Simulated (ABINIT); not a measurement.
SnSe: G0W0 calculation (part 1 of 3)

- system: SnSe (Fm-3m, 2 atoms in the cell)
- method: Kohn-Sham DFT of a periodic cell, LDA, PseudoDojo NC SR LDA v0.4.1 standard, G0W0, no spin polarisation (ABINIT 10.8.3)

The structure derives from an entry of the Crystallography Open Database.

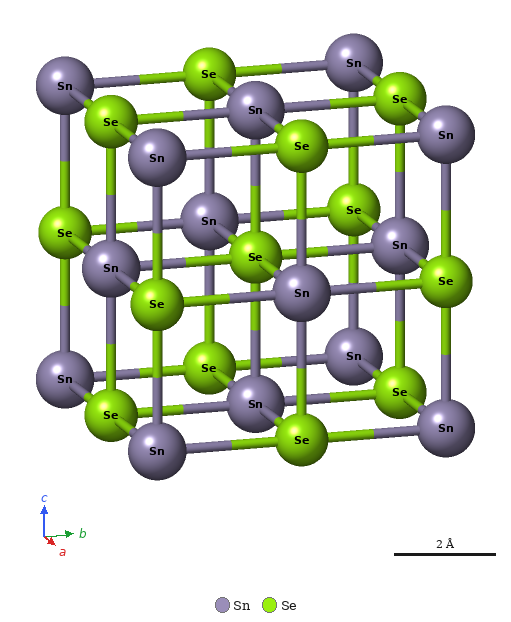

Fig. 1: The structure (ball-and-stick view of the cell 4 times as large as that of the calculation, set on its symmetry axes, seen slightly off an axis). An atom can appear more than once, as a periodic image. Near neighbours in the periodic cell (some may lie outside the picture): Sn has 6 Se at 3.01 Å; Se has 6 Sn at 3.01 Å.

### The input
```
# Datasets
ndtset 4

# Pseudopotentials
pp_dirpath "./"
pseudos "Sn.upf, Se.upf"

# Structure
acell 3*1.0
rprim
     0.0000000000     5.6880756351     5.6880756351
     5.6880756351     0.0000000000     5.6880756351
     5.6880756351     5.6880756351     0.0000000000
ntypat 2
znucl 50 34
natom 2
typat 1 2
xred
            0.0            0.0            0.0
            1/2            1/2            1/2

# Plane-wave basis
ecut 1088.455450 eV

# k points
kptopt 1
ngkpt 4 4 4
nshiftk 1
shiftk 0.0 0.0 0.0
istwfk *1

# Exchange and correlation
ixc 7

# Bands and occupations
occopt 1

# SCF cycle
nstep 80
diemac 6.0

# Output
iomode 3
prteig 0
prtebands 0

# Dataset 1: ground state
nband1 15
tolvrs1 1.0e-12
prtden1 1
prtwf1 0

# Dataset 2: empty bands at fixed density
iscf2 -2
getden2 1
nband2 200
nbdbuf2 18
tolwfr2 1.0e-12
nstep2 120
prtden2 0

# Dataset 3: screening
optdriver3 3
getwfk3 2
nband3 182
ecuteps3 6.5
ecutwfn3 24.0
inclvkb3 2
ppmodel3 2
nfreqim3 0

# Dataset 4: self-energy
optdriver4 4
getwfk4 2
nband4 182
ecuteps4 6.5
ecutsigx4 40.0
ecutwfn4 40.0
symsigma4 1
getscr4 3
getden4 1
ppmodel4 2
gw_qprange4 0
```

Hardware: 4 threads of Arm Neoverse V2, 24 GiB of memory available, shared host.

Command:
```bash
mpirun --bind-to none -np 4 abinit run.abi > log 2>&1
```

### Output
```
.Version 10.8.3 of ABINIT
 DATASET    1 : space group Fm -3 m (#225); Bravais cF (face-center cubic)
================================================================================
 Values of the parameters that define the memory need for DATASET  1.
     intxc =       0    ionmov =       0      iscf =       7    lmnmax =       6
     lnmax =       6     mgfft =      48  mpssoang =       3    mqgrid =    3001
     natom =       2  nloc_mem =       1    nspden =       1   nspinor =       1
    nsppol =       1      nsym =      48    n1xccc =    2501    ntypat =       2
    occopt =       1   xclevel =       1
       mpw =        4520          nfft =      110592          nkpt =           8
================================================================================
================================================================================

 DATASET    2 : space group Fm -3 m (#225); Bravais cF (face-center cubic)
================================================================================
 Values of the parameters that define the memory need for DATASET  2.
     intxc =       0    ionmov =       0      iscf =      -2    lmnmax =       6
     lnmax =       6     mgfft =      48  mpssoang =       3    mqgrid =    3001
     natom =       2  nloc_mem =       1    nspden =       1   nspinor =       1
    nsppol =       1      nsym =      48    n1xccc =    2501    ntypat =       2
    occopt =       1   xclevel =       1
       mpw =        4520          nfft =      110592          nkpt =           8
================================================================================
================================================================================

 DATASET    3 : space group Fm -3 m (#225); Bravais cF (face-center cubic)
================================================================================
 Values of the parameters that define the memory need for DATASET  3.
     intxc =       0    ionmov =       0      iscf =       7    lmnmax =       6
     lnmax =       6     mgfft =      36  mpssoang =       3    mqgrid =    3001
     natom =       2  nloc_mem =       1    nspden =       1   nspinor =       1
    nsppol =       1      nsym =      48    n1xccc =    2501    ntypat =       2
    occopt =       1   xclevel =       1
       mpw =        2120          nfft =       46656          nkpt =           8
================================================================================
================================================================================

 DATASET    4 : space group Fm -3 m (#225); Bravais cF (face-center cubic)
================================================================================
 Values of the parameters that define the memory need for DATASET  4.
     intxc =       0    ionmov =       0      iscf =       7    lmnmax =       6
     lnmax =       6     mgfft =      48  mpssoang =       3    mqgrid =    3001
     natom =       2  nloc_mem =       1    nspden =       1   nspinor =       1
    nsppol =       1      nsym =      48    n1xccc =    2501    ntypat =       2
    occopt =       1   xclevel =       1
       mpw =        4520          nfft =      110592          nkpt =           8
================================================================================
================================================================================

--------------------------------------------------------------------------------
------------- Echo of variables that govern the present computation ------------
--------------------------------------------------------------------------------
 -outvars: echo values of preprocessed input variables --------
            acell      1.0000000000E+00  1.0000000000E+00  1.0000000000E+00 Bohr
              amu      1.18710000E+02  7.89600000E+01
           diemac      6.00000000E+00
             ecut1     4.00000000E+01 Hartree
             ecut2     4.00000000E+01 Hartree
             ecut3     2.40000000E+01 Hartree
             ecut4     4.00000000E+01 Hartree
          ecuteps1     0.00000000E+00 Hartree
          ecuteps2     0.00000000E+00 Hartree
          ecuteps3     6.50000000E+00 Hartree
          ecuteps4     6.50000000E+00 Hartree
         ecutsigx1     0.00000000E+00 Hartree
         ecutsigx2     0.00000000E+00 Hartree
         ecutsigx3     0.00000000E+00 Hartree
         ecutsigx4     4.00000000E+01 Hartree
          ecutwfn1     0.00000000E+00 Hartree
          ecutwfn2     0.00000000E+00 Hartree
          ecutwfn3     2.40000000E+01 Hartree
          ecutwfn4     4.00000000E+01 Hartree
           getden1          0
           getden2          1
           getden3          0
           getden4          1
           getscr1          0
           getscr2          0
           getscr3          0
           getscr4          3
           getwfk1          0
           getwfk2          0
           getwfk3          2
           getwfk4          2
             iscf1          7
             iscf2         -2
             iscf3          7
             iscf4          7
              ixc           7
           jdtset        1    2    3    4
         kptrlatt        4    0    0      0    4    0      0    0    4
          kptrlen      3.21766148E+01
            natom           2
            nband1         15
            nband2        200
            nband3        182
            nband4        182
           nbdbuf1          0
           nbdbuf2         18
           nbdbuf3          0
           nbdbuf4          0
           ndtset           4
          nfreqim1         -1
          nfreqim2         -1
          nfreqim3          0
          nfreqim4         -1
            ngfft1         48      48      48
            ngfft2         48      48      48
            ngfft3         36      36      36
            ngfft4         48      48      48
             nkpt           8
           npweps1          0
           npweps2          0
           npweps3        283
           npweps4        283
          npwsigx1          0
          npwsigx2          0
          npwsigx3          0
          npwsigx4       4477
            nstep1         80
            nstep2        120
            nstep3         80
            nstep4         80
             nsym          48
           ntypat           2
        optdriver1          0
        optdriver2          0
        optdriver3          3
        optdriver4          4
          ppmodel1          1
          ppmodel2          1
          ppmodel3          2
          ppmodel4          2
           prtden1          1
           prtden2          0
           prtden3          1
           prtden4          1
        prtebands           0
           prteig           0
            prtwf1          0
            prtwf2          1
            prtwf3          1
            prtwf4          1
            rprim      0.0000000000E+00  5.6880756351E+00  5.6880756351E+00
                       5.6880756351E+00  0.0000000000E+00  5.6880756351E+00
                       5.6880756351E+00  5.6880756351E+00  0.0000000000E+00
          spgroup         225
           tolvrs1     1.00000000E-12
           tolvrs2     0.00000000E+00
           tolvrs3     0.00000000E+00
           tolvrs4     0.00000000E+00
           tolwfr1     0.00000000E+00
           tolwfr2     1.00000000E-12
           tolwfr3     0.00000000E+00
           tolwfr4     0.00000000E+00
            typat      1  2
           xangst      0.0000000000E+00  0.0000000000E+00  0.0000000000E+00
                       3.0099999979E+00  3.0099999979E+00  3.0099999979E+00
            xcart      0.0000000000E+00  0.0000000000E+00  0.0000000000E+00
                       5.6880756351E+00  5.6880756351E+00  5.6880756351E+00
             xred      0.0000000000E+00  0.0000000000E+00  0.0000000000E+00
                       5.0000000000E-01  5.0000000000E-01  5.0000000000E-01
            znucl       50.00000   34.00000

================================================================================

 chkinp: Checking input parameters for consistency, jdtset=   1.

 chkinp: Checking input parameters for consistency, jdtset=   2.

 chkinp: Checking input parameters for consistency, jdtset=   3.

 chkinp: Checking input parameters for consistency, jdtset=   4.

================================================================================
== DATASET  1 ==================================================================

--- !DatasetInfo
iteration_state: {dtset: 1, }
dimensions: {natom: 2, nkpt: 8, mband: 15, nsppol: 1, nspinor: 1, nspden: 1, mpw: 4520, }
cutoff_energies: {ecut:  40.0, pawecutdg:  -1.0, }
electrons: {nelect:   3.00000000E+01, charge:   0.00000000E+00, occopt:   1.00000000E+00, tsmear:   1.00000000E-02, }
meta: {optdriver: 0, ionmov: 0, optcell: 0, iscf: 7, paral_kgb: 0, }
...

 Exchange-correlation functional for the present dataset will be:
  LDA: Perdew-Wang 92 LSD fit to Ceperley-Alder data - ixc=7
  J.P.Perdew and Y.Wang, PRB 45, 13244 (1992)

 Real(R)+Recip(G) space primitive vectors, cartesian coordinates (Bohr,Bohr^-1):
 R(1)=  0.0000000  5.6880756  5.6880756  G(1)= -0.0879032  0.0879032  0.0879032
 R(2)=  5.6880756  0.0000000  5.6880756  G(2)=  0.0879032 -0.0879032  0.0879032
 R(3)=  5.6880756  5.6880756  0.0000000  G(3)=  0.0879032  0.0879032 -0.0879032
 Unit cell volume ucvol=  3.6806632E+02 bohr^3
 Angles (23,13,12)=  6.00000000E+01  6.00000000E+01  6.00000000E+01 degrees

 getcut: wavevector=  0.0000  0.0000  0.0000  ngfft=  48  48  48
         ecut(hartree)=     40.000   => boxcut(ratio)=   2.09588

--- Pseudopotential description ------------------------------------------------
- pspini: atom type   1  psp file is ./Sn.upf
  50.00000  14.00000  180309                  znucl, zion, pspdat
12 -1012 2 -1 1608                            pspcod,pspxc,lmax,lloc,mmax
     nproj     2     2     2

- pspini: atom type   2  psp file is ./Se.upf
  34.00000  16.00000  180309                  znucl, zion, pspdat
12 -1012 2 -1 1198                            pspcod,pspxc,lmax,lloc,mmax
     nproj     2     2     2

   1.82573548E+03                                ecore*ucvol(ha*bohr**3)
--------------------------------------------------------------------------------

================================================================================

--- !BeginCycle
iteration_state: {dtset: 1, }
solver: {iscf: 7, nstep: 80, nline: 4, wfoptalg: 0, }
tolerances: {tolvrs: 1.00E-12, }
...
```

Run time: the ABINIT run behind this (2 atoms in its input) took 2.2 min on 4 MPI ranks of Arm Neoverse V2. The machine was shared, so the time is rough.
